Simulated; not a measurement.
W: single-point calculation

- system: W (Cmcm, 2 atoms in the cell)
- method: DFT r2SCAN, scalar-relativistic, plane waves, PAW, no spin polarisation

The structure derives from an entry of the Crystallography Open Database. It belongs to a series of runs on one base structure; here: mode 4 (103.8 1/cm) frozen in, largest displacement +0.075 A. Figures and captions count atoms from 1; the log counts them from 0 in places.

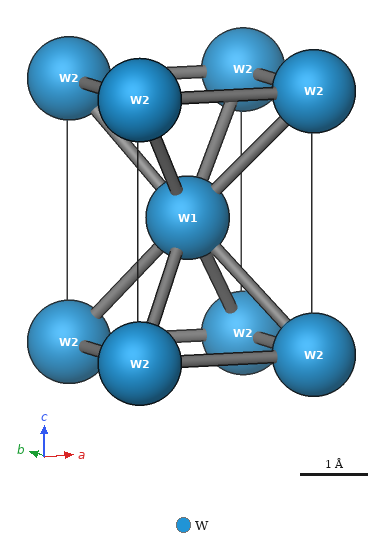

*The structure (ball-and-stick view of the cell of the calculation, seen slightly off an axis; atoms are numbered from 1 in the order of the input). An atom can appear more than once, as a periodic image.*

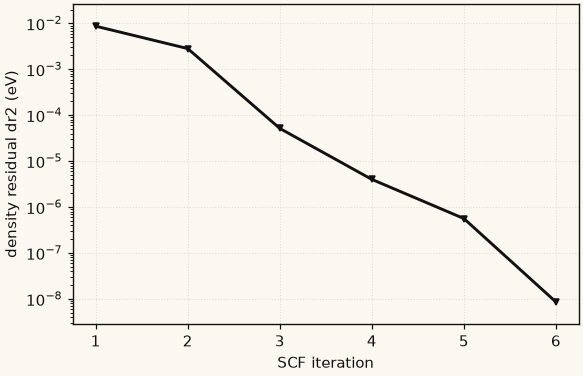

*Convergence of the self-consistent field: density residual dr2 against the SCF iteration.*

The residual falls at every step.

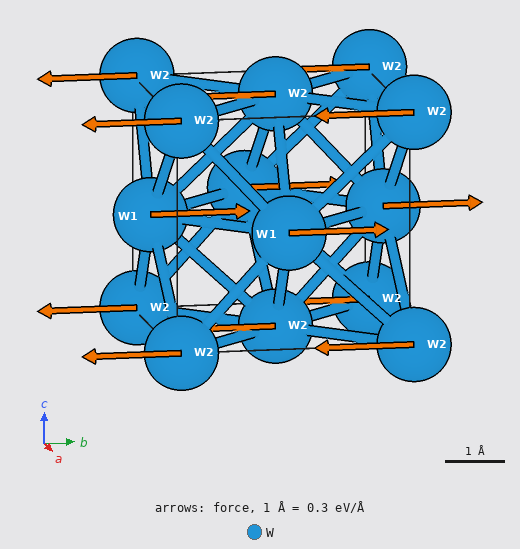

*Forces on the atoms as orange arrows (ball-and-stick view of the cell 2 times as large as that of the calculation, set on its symmetry axes, seen slightly off an axis; atoms are numbered from 1 in the order of the input).*

The largest act on W1, W2 (0.52 eV/Å). The geometry is not a stationary point of this energy.

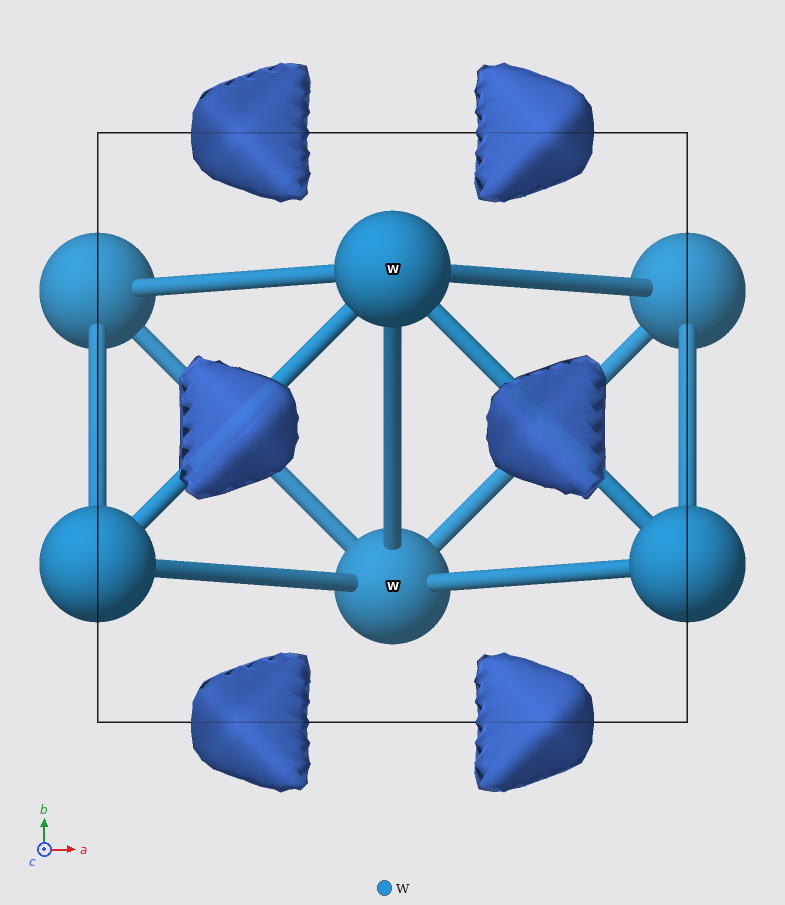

*Isosurface of the electron localisation function at 0.5 (blue), seen along the c axis. Core shells and regions of very low density are left out. Sticks mark near contacts. The outline is the cell set on symmetry axes.*

Values along the shortest contacts: W–W (2.74 Å): the ELF is about 0.40 at the midpoint (nearly free electrons, as in a simple metal). W–W (2.84 Å): the ELF is about 0.35 at the midpoint, as expected for metallic bonding. Core electrons are frozen (PAW), so the fields are smoothed inside the atomic spheres.

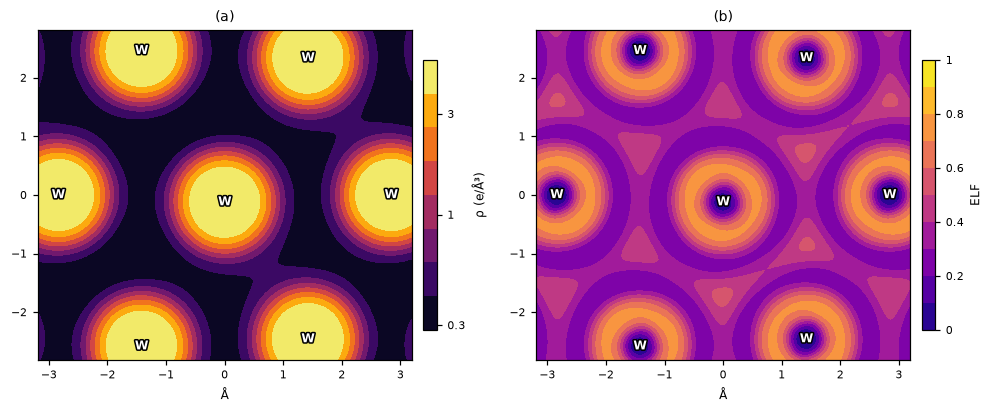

*(a) valence pseudo-density; (b) electron localisation function on the (111) plane of the conventional cell.*

Atoms in the plane: W. W–W (2.74 Å): the density is about 0.43 e/Å³ at the midpoint; the ELF is about 0.40 at the midpoint, as expected for metallic bonding. W–W (2.84 Å): ρ at the midpoint is about 0.36 e/Å³; the ELF is about 0.35 at the midpoint, as expected for metallic bonding. W–W (2.95 Å): ρ is about 0.3 e/Å³ halfway; the ELF is about 0.35 at the midpoint, which marks metallic bonding. Away from the nuclei the density in this plane falls to 0.28 e/Å³ at its lowest. The strong features right at W lie inside the PAW spheres (semicore, d or f shells) and say nothing about bonding.

The input that produced these results follows, with the program's output.

Input
```yaml
crystal:
  lattice:
    - [0.0, -2.0085763245, -2.0085763245]
    - [0.0, 2.0085763245, -2.0085763245]
    - [4.0171526489, 0.0, 0.0]
  atoms:
    - { symbol: W, position: [0.4813300597, 0.4813300597, 0.5] }
    - { symbol: W, position: [0.0186699403, 0.0186699403, 0.0] }
basis:
  ecutwfc: 500
kpoints:
  mp_grid: { grid: [22, 22, 16] }
hamiltonian:
  xc: r2scan
scf:
  occupations: { method: gaussian, width: 0.15 }
output:
  forces: true
  stress: true
  eigenvalues: true
  write_density: true
  write_potential: true
  elf: true
  volumetric_format: npy
```

Run as:
```bash
dft run input.yaml --threads 2 --pin off --max-ram 5120MiB --backend cpu --events-out ev --progress --plain --runs-dir out
```

The program's output
```
Engine: dft, x86_64-unknown-linux-gnu
Pseudopotentials: kind: paw
Pseudopotential: W, paw, valence charge 14, recommended cutoff 500 eV (meta_gga), W.paw
Functional definition: r2SCAN
  parameter k0 = 0.174
  parameter k1 = 0.065
  parameter a1 = 4.9479
  exchange = r2scan_x(k0 = k0, k1 = k1, a1 = a1)
  correlation = r2scan_c
Crystal: 2 atoms, lattice volume = 32.413 Å³
Basis set: ecut = 500 eV, 823 PW (Γ), exchange–correlation on 96×96×120 points (64 copies of the dense FFT grid, shifted against one another)
Bands: 18, of which v1, the nominal top of the filled ones, is band 14 counted from 1 (13 counted from 0)
Symmetry: 8 space group operations
Space group: Cmcm (ITA 63), of the structure as read, at distance tolerance 3.2e-5 Å
k-points: 1197 of 7744
Non-local potential: W, projectors of the file, l = 0: 3, l = 1: 2, l = 2: 2, l = 3: 1
PAW form: soft (Blöchl's): semilocal exchange-correlation on the pseudo side does not see the compensation charge
PAW frozen core: W, regenerated for the run's functional (the file was generated under x = pbe(κ = 0.804, μ = 0.2195149727645171), c = pbe(β = 0.06672455060314922))
PAW one-centre angular grid: W, 590 points (default); XC on 160 Gauss nodes
Initial density: superposition of atomic densities (neutral atoms: chi_scale 0, normalization atom), corrected by the library's trained network
Initial wavefunctions: pseudopotential atomic-orbital guess
Functional: x = r2scan, c = r2scan; τ floored in thin density (d = 2e-4 eV/Å³)
SCF iter   1: F=—  HF=-20793.426576 eV  |F-HF|=—  |Δ(HF+E_count)|=         —  Δρ=6.86e-3  dr2=8.70e-3  dr2_τ=9.00e-2  ethr=1.77e-3  ⟨swp⟩=5.0  Hψ=95879  notcnv=0
preconditioner: auto → none  [metal: Δε(μ)=0.002 eV  Ē_g=5.561 eV  σ=0.150 eV  W_gap=0.01  n_scr=6 (ndim 8)  ℏωp=22.6 eV  f_vac=0.000  D(μ)=2.25/eV (n_scr^D=28)  sad-step TF]
SCF iter   2: F=—  HF=-20793.453308 eV  |F-HF|=—  |Δ(HF+E_count)|=   2.67e-2  Δρ=4.16e-3  dr2=2.83e-3  dr2_τ=2.71e-4  ethr=3.11e-5  ⟨swp⟩=2.0  Hψ=38535  notcnv=0
SCF iter   3: F=—  HF=-20793.453714 eV  |F-HF|=—  |Δ(HF+E_count)|=   4.06e-4  Δρ=4.70e-4  dr2=5.17e-5  dr2_τ=1.53e-5  ethr=1.01e-5  ⟨swp⟩=2.4  Hψ=32812  notcnv=0
SCF iter   4: F=—  HF=-20793.453712 eV  |F-HF|=—  |Δ(HF+E_count)|=   2.05e-6  Δρ=1.82e-4  dr2=4.01e-6  dr2_τ=1.64e-6  ethr=1.85e-7  ⟨swp⟩=2.1  Hψ=33621  notcnv=0
SCF iter   5: F=—  HF=-20793.453714 eV  |F-HF|=—  |Δ(HF+E_count)|=   1.79e-6  Δρ=4.84e-5  dr2=5.63e-7  dr2_τ=8.70e-8  ethr=1.43e-8  ⟨swp⟩=2.6  Hψ=36768  notcnv=0
SCF iter   6: F=-20793.453714 eV  HF=-20793.453714 eV  |F-HF|=1.78e-9  |Δ(HF+E_count)|=   2.33e-8  Δρ=7.94e-6  dr2=8.58e-9  dr2_τ=4.45e-9  ethr=3.57e-10  ⟨swp⟩=10.4  Hψ=157622  notcnv=0
SCF 1 converged in 6 iterations: F = -20793.453714 eV  dr2 = 8.58e-9
  greatest PAW one-centre occupation: 0.999 electrons in one spin orbital (limit 2), on the W atom at site 1 (counted from 0), in its partial waves of l = 0
SCF converged after 6 iterations
Free energy (F): -20793.453714 eV
Harris-Foulkes:  -20793.453714 eV  (|F-HF|=1.78e-9)
Internal energy: -20793.428423 eV  (E = F + TS)
E sigma→0 (E₀):  -20793.441068 eV
Entropy (-TS):   -0.025291 eV (-12.646 meV/atom)
Fermi energy:    21.460477 eV
--- Per-component energies (eV) ---
  E_band       = -204.115373
  E_kinetic    = 900.954335
  E_local      = -1236.945149  (includes V_loc(G=0)·N_el)
  E_nonlocal   = 3.127508
  E_hartree    = 443.673857
  E_xc         = -497.455963
  E_vxc        = -519.113919  (∫ρ·V_xc dr)
  E_paw        = -17186.399752  (= ΣΔE_a)
  E_vpaw       = -266.410547  (= ΣTr[D̂ρ^β])
  E_aug_tail   = -0.000095  (compensation charges beyond the density's cutoff)
  E_vtau       = 26.924789  (kinetic-family band-sum trace: ∫τ·v_τ [+ j·A + Jᵃ·Aᵃ] dr)
  E_ewald      = -3219.207267
  E_core_change = -1.175898  (= ΣΔE_core)
  E_smearing   = -0.025291  (= −TS)
  E_closure    = -0.000000  (closes the sum)
  Σ components = -20793.453714   (vs F -20793.453714, Δ=0.00e0)
--- Forces (eV/Å), atoms counted from 1 ---
  atom   1  W      0.00000000     0.00000000    -0.52081878
  atom   2  W      0.00000000     0.00000000     0.52081878
  max |Σ_I F_I| component: 0.00e0 eV/Å
--- Stress (GPa, compression-positive) ---
        2.602964       0.000000       0.000000
        0.000000       2.574749       0.000000
        0.000000       0.000000      -1.512364
  P = ⅓ Tr σ = 1.2218 GPa (12.218 kbar)
--- Band table (eV; the first three rows and the last of 1197) ---
  k-point 0: bands = ["-54.0387", "-53.8652", "-18.2194", "-17.4683", "-17.4586", "-17.0215", "-16.9951", "-16.9807", "11.9243", "15.6536", "16.6212", "20.7510", "20.8174", "20.9266", "24.1648", "24.3790", "24.5884", "26.7767"]
  k-point 1: bands = ["-54.0371", "-53.8669", "-18.2091", "-17.4647", "-17.4545", "-17.0258", "-16.9994", "-16.9932", "11.9858", "15.6774", "16.6477", "20.6850", "20.8547", "20.9649", "24.0951", "24.3843", "24.3988", "26.7500"]
  k-point 2: bands = ["-54.0322", "-53.8719", "-18.1785", "-17.4546", "-17.4425", "-17.0385", "-17.0296", "-17.0122", "12.1682", "15.7433", "16.7269", "20.4961", "20.9657", "21.0792", "23.8706", "23.8916", "24.4229", "26.6714"]
  k-point 1196: bands = ["-53.8685", "-53.8685", "-17.8982", "-17.8982", "-17.8472", "-17.8472", "-17.4199", "-17.4199", "17.4191", "17.4191", "19.2447", "19.2447", "19.2771", "19.2771", "23.0161", "23.0161", "27.5153", "27.5153"]
```

Key numbers

```json
{"quantity": "outcome", "value": "converged"}
{"quantity": "space group (tolerance 0.01 Å)", "value": "Cmcm (63)"}
{"quantity": "electrons treated", "value": "28"}
{"quantity": "free energy", "value": "−20793.4537 eV"}
{"quantity": "Fermi energy", "value": "21.460 eV"}
{"quantity": "gap on the k-point mesh", "value": "none (metallic)"}
{"quantity": "pressure", "value": "1.22 GPa"}
{"quantity": "largest force (length of the vector)", "value": "0.521 eV/Å"}
{"quantity": "hardware", "value": "2 threads of Oxide Virtual Turin-like (Zen 5), 32 GiB of memory available, shared host"}
{"quantity": "wall time", "value": "20 s (CPU time 39 s)"}
{"quantity": "peak memory", "value": "1 GiB"}
```

Spin–orbit coupling is left out, which matters for W.
